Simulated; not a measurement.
# Optical absorption of InS by LDA, PBEsol and r²SCAN

InS in the orthorhombic space group Pnnm, with a = 4.443 Å, b = 10.642 Å and c = 3.940 Å. The same cell was run with LDA, PBEsol and r²SCAN on 6 × 4 × 8 k-points with the bands interpolated in between, from independent transitions between the bands. The plot shows ε₂ for a field along the crystal's 4.44 Å period.

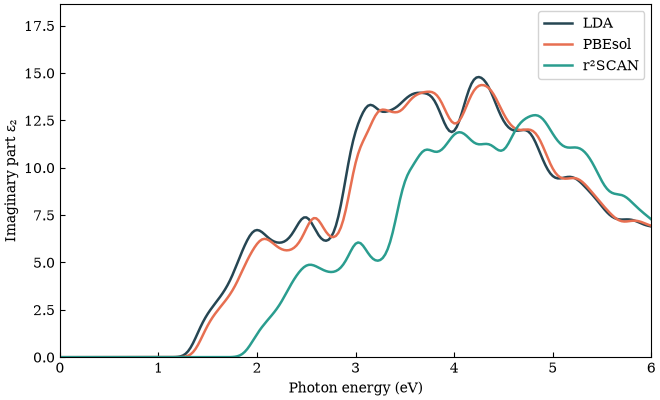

| functional | smallest vertical gap (eV) | ε∞, field along the crystal's 4.44 Å period |
| --- | --- | --- |
| LDA | 1.28 | 10.87 |
| PBEsol | 1.36 | 10.55 |
| r²SCAN | 1.81 | 8.53 |

r²SCAN opens the widest vertical gap, 1.81 eV, 0.53 eV more than LDA, and has the lowest ε∞. Local fields are left out. With LDA the smallest gap of all, 0.51 eV, is indirect; the weak absorption that sets in there needs phonons and is missing here. All of these functionals as a rule give too small a gap. Spin–orbit coupling, sizeable for In, isn't included.

Values given without a source come from calculations.

Measured cost of the runs behind these results (SCF, optical response and bands, InS, 8 atoms, k-mesh 5×2×6, dense mesh 6×4×8), all on 4 threads of Arm Neoverse V2, shared host:

| level | cutoff | wall time |
| --- | --- | --- |
| PBEsol | 420 eV | 84 s |
| LDA | 420 eV | 84 s |
| r2SCAN | 500 eV | 2.6 min |
